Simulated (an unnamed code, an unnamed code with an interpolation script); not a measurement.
**Zr3N4 (I-43d): quasiparticle bands by Wannier interpolation**

Aim: the G0W0 bands of Zr3N4 (I-43d) along the symmetry lines, with the gap off the mesh.

Main program and level: unnamed code; LDA, Wannier functions and G0W0, plane waves, PAW.

**1. Starting point**

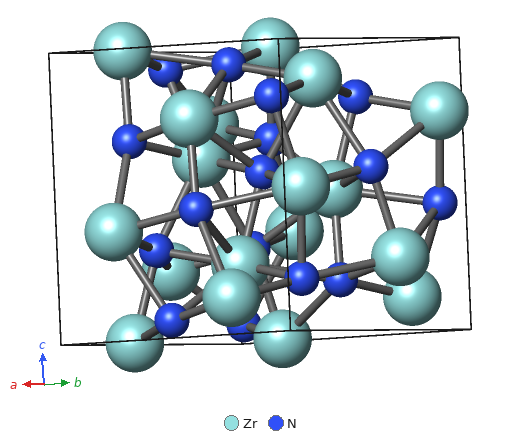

Start, viewed slightly off an axis; zirconium light teal, nitrogen blue. This picture shows the conventional cell, with its axes. Some periodic images of atoms are drawn too.

As a file:

```cif
data_structure
_symmetry_space_group_name_H-M 'I-43d'
_symmetry_Int_Tables_number 220
_cell_length_a 6.7400
_cell_length_b 6.7400
_cell_length_c 6.7400
_cell_angle_alpha 90.000
_cell_angle_beta 90.000
_cell_angle_gamma 90.000
_cell_volume 306.18
loop_
_atom_site_label
_atom_site_type_symbol
_atom_site_symmetry_multiplicity
_atom_site_Wyckoff_symbol
_atom_site_fract_x
_atom_site_fract_y
_atom_site_fract_z
_atom_site_occupancy
Zr1 Zr 12 a 0.37500 0.00000 0.25000 1
N1 N 16 c 0.06300 0.06300 0.06300 1
```

The cell and positions come from the Crystallography Open Database and are kept as given unless a step says otherwise.

**2. LDA bands**

The cheap functional maps the bands first; the places of the edges decide which points the dearer methods must see.

This step: DFT, LDA, plane waves, PAW; PAW set soft_1.

File input.yaml:

```yaml
crystal:
  lattice:
    - [-3.37, 3.37, 3.37]
    - [3.37, -3.37, 3.37]
    - [3.37, 3.37, -3.37]
  atoms:
    - { symbol: Zr, position: [0.25, 0.625, 0.375] }
    - { symbol: Zr, position: [0.375, 0.25, 0.625] }
    - { symbol: Zr, position: [0.75, 0.875, 0.125] }
    - { symbol: Zr, position: [0.125, 0.75, 0.875] }
    - { symbol: Zr, position: [0.625, 0.375, 0.25] }
    - { symbol: Zr, position: [0.875, 0.125, 0.75] }
    - { symbol: "N", position: [0.126, 0.126, 0.126] }
    - { symbol: "N", position: [0.874, 0.5, 0.0] }
    - { symbol: "N", position: [0.5, 0.0, 0.374] }
    - { symbol: "N", position: [0.0, 0.874, 0.5] }
    - { symbol: "N", position: [0.374, 0.5, 0.0] }
    - { symbol: "N", position: [0.626, 0.626, 0.626] }
    - { symbol: "N", position: [0.0, 0.374, 0.5] }
    - { symbol: "N", position: [0.5, 0.0, 0.874] }
kpoints:
  mp_grid: { grid: [4, 4, 4] }
  band_path:
    path:
      - [[0.0, 0.0, 0.0], [0.5, -0.5, 0.5], [0.0, 0.0, 0.5], [0.0, 0.0, 0.0], [0.25, 0.25, 0.25], [0.5, -0.5, 0.5]]
      - [[0.25, 0.25, 0.25], [0.0, 0.0, 0.5]]
    npoints: 10
hamiltonian:
  xc: lda
  pseudopotentials: { kind: paw, paw: { folder: soft_1 }, xc_functional: pbe }
scf:
  occupations: { method: fermi_dirac, width: 0.02 }
  n_extra_bands: 81
output:
  eigenvalues: true
  forces: true
  stress: true
  fatbands: true
  write_density: true
  write_potential: true
  elf: true
  volumetric_format: npy
```

On the command line:

```sh
$ dft run input.yaml --threads 3 --pin off --max-ram 92160MiB --backend cuda --events-out ev --progress --plain --runs-dir out --devices 1 --max-vram 13GiB
```

Numbers of over 12 decimals in the logs are rounded to 6 here.

The program printed:

```text
scf.n_extra_bands = 81 over 56 filled bands (N_el = 112.0): the run solves 137 bands
GPUs: using 1 of 1 available (devices: 1).
Engine: dft, x86_64-unknown-linux-gnu
Pseudopotentials: kind: paw
Pseudopotential: Zr, paw, valence charge 12, recommended cutoff 420 eV (normal), soft_1/Zr.paw
Pseudopotential: N, paw, valence charge 5, recommended cutoff 420 eV (normal), soft_1/N.paw
Functional definition: SPW92
  exchange = slater_x
  correlation = pw_c
device memory: the entry about to start is reckoned to put 5.9 GiB on a device that reports 40.7 GiB free (of which the cap on the GPU budget leaves the run 13.0 GiB)
GPU FFT provider: cuFFT
GPU libraries: cuBLAS 13.8.2, cuFFT 12.4.0, cuSOLVER 12.3.4
Crystal: 14 atoms, lattice volume = 153.091 Å³
Basis set: ecut = 420 eV, 3043 PW (Γ)
Bands: 137, of which v1, the nominal top of the filled ones, is band 56 counted from 1 (55 counted from 0)
Symmetry: 24 space group operations
Space group: I-43d (ITA 220), of the structure as read, at distance tolerance 5.3e-5 Å
k-points: 8 of 64 (time reversal used)
Non-local potential: Zr, projectors of the file, l = 0: 3, l = 1: 2, l = 2: 2, l = 3: 1
Non-local potential: N, projectors of the file, l = 0: 2, l = 1: 2, l = 2: 1
PAW form: soft (Blöchl's): semilocal exchange-correlation on the pseudo side does not see the compensation charge
PAW frozen core: Zr, regenerated for the run's functional, and the local potential with it (the file was generated under x = pbe(κ = 0.804, μ = 0.219515), c = pbe(β = 0.066725))
PAW frozen core: N, regenerated for the run's functional, and the local potential with it (the file was generated under x = pbe(κ = 0.804, μ = 0.219515), c = pbe(β = 0.066725))
PAW one-centre angular grid: Zr, 590 points (default); XC on 64 Gauss nodes
PAW one-centre angular grid: N, 110 points (default); XC on 64 Gauss nodes
Initial density: superposition of atomic densities (chi_scale 0.1, normalization cell, long waves kept (reshape's long-wave potential 0.00 eV rms))
Initial wavefunctions: pseudopotential atomic-orbital guess
GPU buffer pool allocated for 64000 grid points (all kernels)
GPU transforms: local potential and band sums: pruned to the plane-wave sphere, on 40×40×40
Functional: x = slater, c = lda
SCF iter   1: F=—  HF=-27481.945997 eV  |F-HF|=—  |Δ(HF+E_count)|=         —  Δρ=6.77e-2  dr2=8.27e0  ethr=3.10e-3  ⟨swp⟩=5.1  Hψ=4407  notcnv=0  defer=253
preconditioner: auto → Resta (q_TF=auto, 2.590 Å⁻¹)  ε∞=2.2  [insulator: Δε(μ)=1.455 eV  Ē_g=27.282 eV  σ=0.020 eV  W_gap=1.00  n_scr=42 (ndim 8)  ℏωp=30.0 eV  f_vac=0.000  D(μ)=0.00/eV (n_scr^D=0)  ε∞_Penn≈2.2]
SCF iter   2: F=—  HF=-27480.609642 eV  |F-HF|=—  |Δ(HF+E_count)|=    1.34e0  Δρ=3.69e-2  dr2=2.51e0  ethr=3.10e-3  ⟨swp⟩=1.2  Hψ=1270  notcnv=0  defer=520
SCF iter   3: F=—  HF=-27480.059377 eV  |F-HF|=—  |Δ(HF+E_count)|=   5.50e-1  Δρ=2.82e-3  dr2=9.75e-3  ethr=2.25e-3  ⟨swp⟩=2.0  Hψ=796  notcnv=0  defer=553
SCF iter   4: F=—  HF=-27480.057237 eV  |F-HF|=—  |Δ(HF+E_count)|=   2.14e-3  Δρ=3.43e-4  dr2=1.32e-4  ethr=8.71e-6  ⟨swp⟩=2.4  Hψ=876  notcnv=0  defer=597
SCF iter   5: F=—  HF=-27480.056908 eV  |F-HF|=—  |Δ(HF+E_count)|=   3.29e-4  Δρ=4.80e-5  dr2=2.98e-6  ethr=1.18e-7  ⟨swp⟩=2.0  Hψ=944  notcnv=0  defer=597
SCF iter   6: F=—  HF=-27480.056887 eV  |F-HF|=—  |Δ(HF+E_count)|=   2.16e-5  Δρ=6.53e-6  dr2=2.71e-8  ethr=8.93e-11  ⟨swp⟩=17.1  Hψ=9081  notcnv=0
SCF iter   7: F=-27480.056887 eV  HF=-27480.056887 eV  |F-HF|=1.02e-10  |Δ(HF+E_count)|=   5.42e-9  Δρ=6.87e-7  dr2=4.45e-10  ethr=2.42e-11  ⟨swp⟩=4.2  Hψ=3415  notcnv=0
SCF 1 converged in 7 iterations: F = -27480.056887 eV  dr2 = 4.45e-10
[...]
device memory: the entry about to start is reckoned to put 4.6 GiB on a device that reports 42.6 GiB free (of which the cap on the GPU budget leaves the run 13.0 GiB)
NSCF: frozen V_eff on 62 k-points
SCF converged after 7 iterations
Free energy (F): -27480.056887 eV
Harris-Foulkes:  -27480.056887 eV  (|F-HF|=1.02e-10)
Internal energy: -27480.056887 eV  (E = F + TS)
E sigma→0 (E₀):  -27480.056887 eV
Fermi energy:    16.202159 eV
--- Per-component energies (eV) ---
  E_band       = -115.768280
  E_kinetic    = 2937.895362
  E_local      = -3644.679581  (includes V_loc(G=0)·N_el)
  E_nonlocal   = 750.240121
  E_hartree    = 1149.771794
  E_xc         = -1405.575846
  E_vxc        = -1711.932805  (∫ρ·V_xc dr)
  E_paw        = -18098.113207  (= ΣΔE_a)
  E_vpaw       = -746.841661  (= ΣTr[D̂ρ^β])
  E_aug_tail   = 0.006028  (compensation charges beyond the density's cutoff)
  E_ewald      = -9172.464309
  E_core_change = 2.862753  (= ΣΔE_core)
  E_smearing   = -0.000000  (= −TS)
  E_closure    = 0.000000  (closes the sum)
  Σ components = -27480.056887   (vs F -27480.056887, Δ=0.00e0)
--- Forces (eV/Å), atoms counted from 1 ---
  atom   1  Zr    -0.00000000     0.00000000     0.00000000
  atom   2  Zr    -0.00000000    -0.00000000    -0.00000000
  atom   3  Zr    -0.00000000    -0.00000000     0.00000000
  atom   4  Zr    -0.00000000     0.00000000    -0.00000000
  atom   5  Zr     0.00000000    -0.00000000    -0.00000000
  atom   6  Zr    -0.00000000     0.00000000     0.00000000
  atom   7  N      0.14327728     0.14327728     0.14327728
  atom   8  N      0.14327728    -0.14327728    -0.14327728
  atom   9  N     -0.14327728    -0.14327728     0.14327728
  atom  10  N     -0.14327728     0.14327728    -0.14327728
  atom  11  N      0.14327728    -0.14327728    -0.14327728
  atom  12  N      0.14327728     0.14327728     0.14327728
  atom  13  N     -0.14327728     0.14327728    -0.14327728
  atom  14  N     -0.14327728    -0.14327728     0.14327728
  max |Σ_I F_I| component: 8.33e-17 eV/Å
--- Stress (GPa, compression-positive) ---
       -5.332665      -0.000000       0.000000
        0.000000      -5.332665       0.000000
        0.000000       0.000000      -5.332665
  P = ⅓ Tr σ = -5.3327 GPa (-53.327 kbar)
--- Band table (eV; the first three rows and the last of 8) ---
  k-point 0: bands = [... 52 lower, 14.6402, 15.8875, 15.8875, 15.8875, 16.5087, 16.5087, 17.3289, 17.3289, ... 77 higher]
  k-point 1: bands = [... 52 lower, 14.5983, 14.9963, 15.3609, 15.5841, 17.2407, 17.3505, 17.8695, 17.8815, ... 77 higher]
  k-point 2: bands = [... 52 lower, 14.3490, 14.3490, 14.9747, 14.9747, 18.1091, 18.1091, 18.1819, 18.1819, ... 77 higher]
  k-point 7: bands = [... 52 lower, 15.3273, 15.3273, 15.3273, 15.3273, 19.2555, 19.2555, 19.2555, 19.2555, ... 77 higher]
```

Elapsed: 9 s, on 1 × NVIDIA H100 80GB HBM3 (shared by 6 runs) with 3 threads of AMD EPYC 7R13 (Zen 3), shared host; peak memory 1 GiB; 17 s of CPU time.

This step gave:

| Quantity | Value |
| --- | --- |
| pressure | -5.333 GPa |
| filled bands | 56 |
| gap | 0.6213 eV |
| valence top at | Γ |
| conduction bottom at | Γ |
| least direct gap | 0.6213 eV |

The gap is direct, at Γ. The pressure of -5 GPa says that this functional would shrink the cell; it is kept.

Electronic bands along the path, in eV, zero at the top of the highest nominally filled band:

| point | band 53 | band 54 | band 55 | band 56 | band 57 | band 58 | band 59 | band 60 |
| --- | --- | --- | --- | --- | --- | --- | --- | --- |
| Γ | -1.25 | 0.00 | 0.00 | 0.00 | 0.62 | 0.62 | 1.44 | 1.44 |
| H | -0.56 | -0.56 | -0.56 | -0.56 | 3.37 | 3.37 | 3.37 | 3.37 |
| N | -1.54 | -1.54 | -0.91 | -0.91 | 2.22 | 2.22 | 2.29 | 2.29 |
| Γ | -1.25 | 0.00 | 0.00 | 0.00 | 0.62 | 0.62 | 1.44 | 1.44 |
| P | -1.72 | -1.72 | -1.36 | -1.36 | 2.29 | 2.29 | 2.83 | 2.83 |
| H | -0.56 | -0.56 | -0.56 | -0.56 | 3.37 | 3.37 | 3.37 | 3.37 |
| jump to P | -1.72 | -1.72 | -1.36 | -1.36 | 2.29 | 2.29 | 2.83 | 2.83 |
| N | -1.54 | -1.54 | -0.91 | -0.91 | 2.22 | 2.22 | 2.29 | 2.29 |

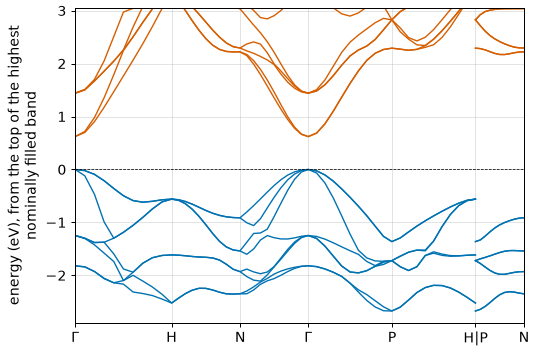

Electronic bands along the path; lines of filled and empty bands in two colours.

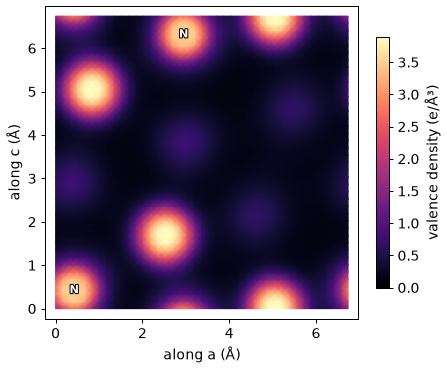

Valence density in the ac plane of the conventional cell at fractional y = 0.063, with atoms of N within 0.2 Å of it. It is the smooth field of the valence electrons, not physical close to the nuclei.

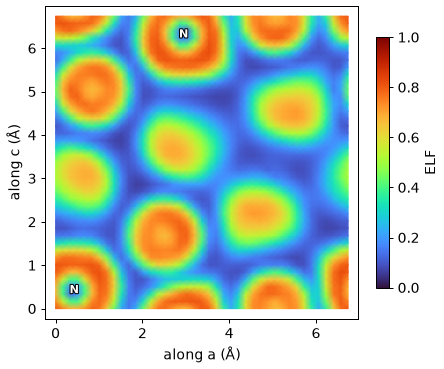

ELF in the ac plane of the conventional cell at fractional y = 0.063, with atoms of N within 0.2 Å of it. It is the smooth field of the valence electrons, not physical close to the nuclei.

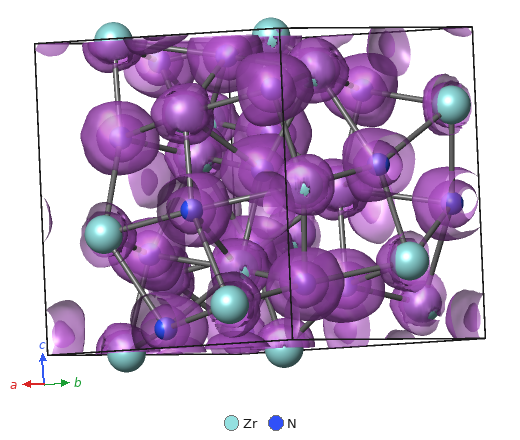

Surface of ELF = 0.75.

**3. Wannier functions (N:2p Zr:4d) on 8×8×8**

Localised functions give a small Hamiltonian that interpolates between mesh points at no cost.

This step: maximally localised Wannier functions, LDA, plane waves, PAW; PAW set soft_1.

input.yaml, the sections that differ from step 2:

```yaml
kpoints:
  mp_grid: { grid: [4, 4, 4] }
scf:
  occupations: { method: fixed }
  n_extra_bands: 81
output:
  wannier:
    kmesh: [8, 8, 8]
    projections: [{ species: "N", l: p, shell: 2 }, { species: Zr, l: d, shell: 4 }]
    minimise: true
    write_hr: true
    seedname: w
    conv_tol: 1.0e-06
    max_iter: 20000
    stability_check: false
    disentanglement:
      window: [9.56, 25.58]
      frozen_window: [9.56, 19.51]
      conv_tol: 1.0e-08
# crystal, hamiltonian: as in step 2
```

The program printed:

```text
[...]
GPUs: using 1 of 1 available (devices: 1).
[...]
GPU FFT provider: cuFFT
GPU libraries: cuBLAS 13.8.2, cuFFT 12.4.0, cuSOLVER 12.3.4
Crystal: 14 atoms, lattice volume = 153.091 Å³
Basis set: ecut = 420 eV, 3043 PW (Γ)
Bands: 137, of which v1, the nominal top of the filled ones, is band 56 counted from 1 (55 counted from 0)
Symmetry: 24 space group operations
[...]
k-points: 8 of 64 (time reversal used)
[...]
GPU buffer pool allocated for 64000 grid points (all kernels)
[...]
SCF iter   1: F=—  HF=-27481.945915 eV  |F-HF|=—  |Δ(HF+E_count)|=         —  Δρ=6.77e-2  dr2=8.28e0  ethr=3.10e-3  ⟨swp⟩=4.0  Hψ=3548  notcnv=0  defer=599
[...]
SCF iter   8: F=-27480.056887 eV  HF=-27480.056887 eV  |F-HF|=4.00e-11  |Δ(HF+E_count)|=   7.11e-9  Δρ=3.61e-7  dr2=9.99e-11  ethr=2.24e-11  ⟨swp⟩=1.0  Hψ=2042  notcnv=0
SCF 1 converged in 8 iterations: F = -27480.056887 eV  dr2 = 9.99e-11
[...]
NSCF: frozen V_eff on 8 k-points
the band table was solved once the SCF had ended and its energy, with any forces and stress, was formed, with the checks that follow a solve (3766 applications of the Hamiltonian). They found nothing against the state; the energy, forces and stress were not computed again (output.eigenvalues in the input reference)
[...]
the Wannier pass solved 32 of the 512 points of its mesh, and has the states at the others by symmetry: states obtained by the crystal's operations at points that were solved too leave a residual of 4.19e-13 eV (read by the count's bands and the next), within 3.70e-6 eV
SCF converged after 8 iterations
Free energy (F): -27480.056887 eV
[...]
Internal energy: -27480.056887 eV  (E = F + TS)
E sigma→0 (E₀):  -27480.056887 eV
Fermi energy:    15.887463 eV
[...]
--- Band table (eV; the first three rows and the last of 8) ---
  k-point 0: bands = [... 52 lower, 14.6402, 15.8875, 15.8875, 15.8875, 16.5087, 16.5087, 17.3289, 17.3289, ... 77 higher]
  k-point 1: bands = [... 52 lower, 14.5983, 14.9963, 15.3609, 15.5841, 17.2407, 17.3505, 17.8695, 17.8815, ... 77 higher]
  k-point 2: bands = [... 52 lower, 14.3490, 14.3490, 14.9747, 14.9747, 18.1091, 18.1091, 18.1819, 18.1819, ... 77 higher]
  k-point 7: bands = [... 52 lower, 15.3273, 15.3273, 15.3273, 15.3273, 19.2555, 19.2555, 19.2555, 19.2555, ... 77 higher]
Wannier search: line search 1 of at most 20000: gauge-dependent spread (as the search counts it) 5.3190733 Å², largest recent change 1.0e0 Å² against conv_tol 1.0e-6 Å², 0 stops escaped
```

Elapsed: 67 s, on 1 × NVIDIA H100 80GB HBM3 (shared by 6 runs) with 3 threads; peak memory 3.3 GiB; 90 s of CPU time.

Numbers from this step:

```
gauge-invariant spread     : 75.37 Å²
diagonal spread            : 0.006015 Å²
off-diagonal spread        : 3.417 Å²
total spread               : 78.79 Å²
least projectability       : 0.2842
localisation steps         : 47
disentanglement steps      : 93
r.m.s. interpolation error : 4.10e-5 eV
r.m.s. error near the gap  : 4.32e-5 eV
```

Near the gap the model misses directly solved bands by 0.0 meV r.m.s. and by 0 meV at most in the window tested. This tests the starting bands, not the corrections carried with them.

Wannier functions, by row, the first 40 of 54 rows:

| function | x (Å) | y (Å) | z (Å) | spread (Å²) | nearest atom | distance (Å) |
| --- | --- | --- | --- | --- | --- | --- |
| 1 | 0.416 | 0.432 | 0.422 | 1.148 | N7 | 0.012 |
| 2 | 0.422 | 0.416 | 0.432 | 1.148 | N7 | 0.012 |
| 3 | 0.432 | 0.422 | 0.416 | 1.148 | N7 | 0.012 |
| 4 | -1.253 | 1.269 | 4.633 | 1.148 | N8 | 0.012 |
| 5 | -1.263 | 1.253 | 4.639 | 1.148 | N8 | 0.012 |
| 6 | -1.269 | 1.263 | 4.623 | 1.148 | N8 | 0.012 |
| 7 | -0.416 | 2.938 | 0.422 | 1.148 | N9 | 0.012 |
| 8 | -0.422 | 2.954 | 0.432 | 1.148 | N9 | 0.012 |
| 9 | -0.432 | 2.948 | 0.416 | 1.148 | N9 | 0.012 |
| 10 | 4.623 | -1.269 | 1.263 | 1.148 | N10 | 0.012 |
| 11 | 4.633 | -1.253 | 1.269 | 1.148 | N10 | 0.012 |
| 12 | 4.639 | -1.263 | 1.253 | 1.148 | N10 | 0.012 |
| 13 | 0.416 | -0.432 | 2.948 | 1.148 | N11 | 0.012 |
| 14 | 0.422 | -0.416 | 2.938 | 1.148 | N11 | 0.012 |
| 15 | 0.432 | -0.422 | 2.954 | 1.148 | N11 | 0.012 |
| 16 | 2.117 | 2.101 | 2.107 | 1.148 | N12 | 0.012 |
| 17 | 2.107 | 2.117 | 2.101 | 1.148 | N12 | 0.012 |
| 18 | 2.101 | 2.107 | 2.117 | 1.148 | N12 | 0.012 |
| 19 | 2.954 | 0.432 | -0.422 | 1.148 | N13 | 0.012 |
| 20 | 2.948 | 0.416 | -0.432 | 1.148 | N13 | 0.012 |
| 21 | 2.938 | 0.422 | -0.416 | 1.148 | N13 | 0.012 |
| 22 | 1.253 | 4.639 | -1.263 | 1.148 | N14 | 0.012 |
| 23 | 1.263 | 4.623 | -1.269 | 1.148 | N14 | 0.012 |
| 24 | 1.269 | 4.633 | -1.253 | 1.148 | N14 | 0.012 |
| 25 | 2.538 | 0 | 1.685 | 1.907 | Zr1 | 0.01 |
| 26 | 2.535 | 0 | 1.685 | 1.622 | Zr1 | 0.007 |
| 27 | 2.528 | 0 | 1.685 | 1.627 | Zr1 | 0 |
| 28 | 2.517 | 0 | 1.685 | 1.761 | Zr1 | 0.01 |
| 29 | 2.52 | 0 | 1.685 | 1.622 | Zr1 | 0.007 |
| 30 | 1.685 | 2.517 | 0 | 1.907 | Zr2 | 0.01 |
| 31 | 1.685 | 2.527 | 0 | 1.627 | Zr2 | 0 |
| 32 | 1.685 | 2.52 | 0 | 1.622 | Zr2 | 0.007 |
| 33 | 1.685 | 2.538 | 0 | 1.761 | Zr2 | 0.01 |
| 34 | 1.685 | 2.535 | 0 | 1.622 | Zr2 | 0.007 |
| 35 | 0.832 | 0 | 5.055 | 1.907 | Zr3 | 0.01 |
| 36 | 0.835 | 0 | 5.055 | 1.622 | Zr3 | 0.007 |
| 37 | 0.842 | 0 | 5.055 | 1.627 | Zr3 | 0 |
| 38 | 0.853 | 0 | 5.055 | 1.761 | Zr3 | 0.01 |
| 39 | 0.85 | 0 | 5.055 | 1.622 | Zr3 | 0.007 |
| 40 | 5.055 | 0.853 | 0 | 1.907 | Zr4 | 0.01 |

Frozen up to 3.62 eV; above it the model need not follow the bands. Electronic bands along the path, in eV, zero at the valence-band top:

(Unchanged from step 2.)

The same for Kohn-Sham, solved directly:

(Unchanged from step 2.)

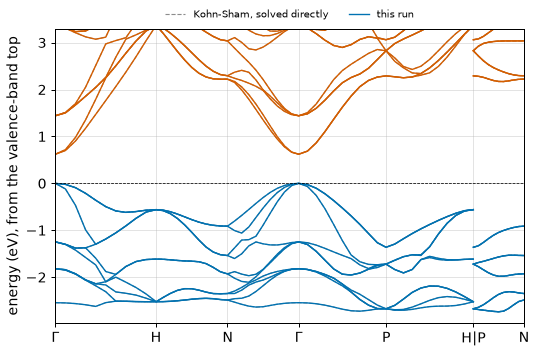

Electronic bands along the path; lines of filled and empty bands in two colours; dashed: Kohn-Sham, solved directly.

(Part 1 of 2 ends here.)

[Paths, hosts, dates, memory and timing lines, banners, echoed tables and standing remarks are left out of the program output.]

[Logs are printed without paths, hosts, clocks, repeated set-up lines and the standing remarks that a program may print on its own settings, such as how far it seeks lower states.]

[Runs of the session that timed out or met a known fault of the program may be left out.]

[Hosts, paths, dates, database ids (printed as entryN), source tags and the programs' standing remarks are cut or masked in the printed files.]
